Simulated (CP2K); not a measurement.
**MnAlGe: density, localisation and related maps**

```
Ge Mn Al
1.0
     3.91400    0.00000    0.00000
     0.00000    3.91400    0.00000
     0.00000    0.00000    5.93300
Ge Mn Al
2 2 2
Direct
  0.00000 0.50000 0.72000
  0.50000 0.00000 0.28000
  0.50000 0.50000 0.00000
  0.00000 0.00000 0.00000
  0.00000 0.50000 0.27300
  0.50000 0.00000 0.72700
```

Space group P4/nmm; not relaxed (largest force 0.9 eV/Å); computed pressure about −2 GPa in this cell; spin-polarised.

Theory: Kohn-Sham DFT of a periodic cell, PBEsol, GTH-PBE with UZH-TZVP basis (short-range sets on d metals) (CP2K 2026.2).

Core electrons are replaced by pseudopotentials, and the valence fields are smoothed inside the atomic spheres.

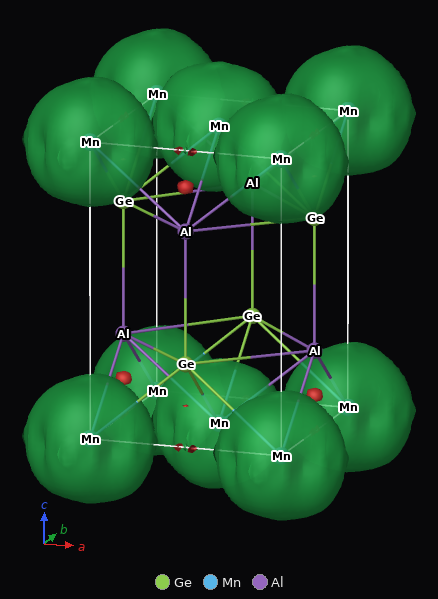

Figure 1. Isosurfaces of the magnetisation density (up minus down) at +0.02 (green) and −0.02 e/Å³ (red), seen slightly off an axis. Sticks mark near contacts.

Describe the spin distribution.

The spin density sits on Mn: +2.1 μB (×2) in one cell of 6 atoms, with smaller moments on Ge (up to −0.15 μB) and Al (up to −0.11 μB): parallel moments (a ferromagnetic arrangement) in this solution. The cell of the calculation (6 atoms) carries 3.7 μB of net spin moment.

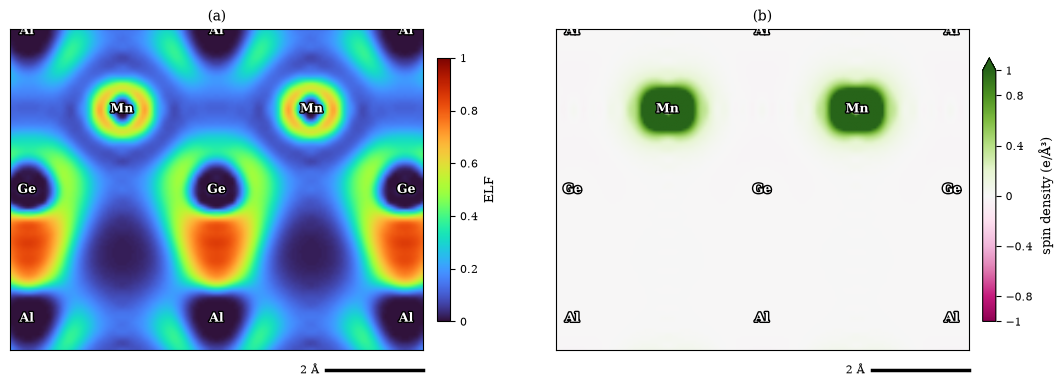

Figure 2. (a) electron localisation function of the up spins; (b) spin density on the (010) plane of the conventional cell.

What does the map show?

- The plane passes through Ge, Mn and Al nuclei.
- Mn–Al (2.54 Å): the ELF is about 0.25 at the midpoint.
- Mn–Ge (2.57 Å): the ELF is about 0.20 at the midpoint.
- Al–Ge (2.65 Å): the ELF peaks at about 0.85 between the atoms.
- The features right at Mn lie inside the core regions, where the map follows smoothed inner orbitals and isn't to be read closely.

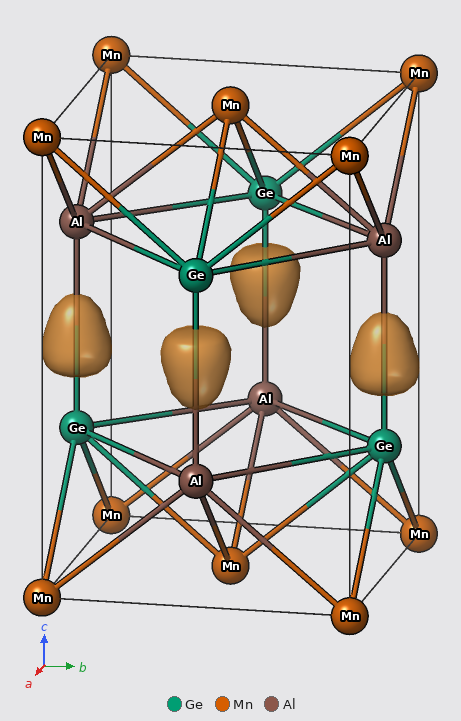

Figure 3. Isosurface of the electron localisation function of the up spins at 0.75 (orange), seen slightly off an axis. Only the valence region is drawn (cores and ρ < 0.01 e/Å³ removed). Sticks mark near contacts.

Where are the electrons localised?

At this value the surface marks out two regions between bonded Al–Ge atoms (shared pairs), counted in one cell of 6 atoms. Any copies at cell faces, edges or corners count once.

Time and hardware: the PBEsol single point behind this (6 atoms in its input) took 1.8 min of wall time on 3 MPI ranks of Arm Neoverse V1. Launch command: `OMP_NUM_THREADS=1 mpirun -n 3 cp2k.psmp -i mnalge_scf.inp -o mnalge_scf.out`. The host was shared with other jobs.
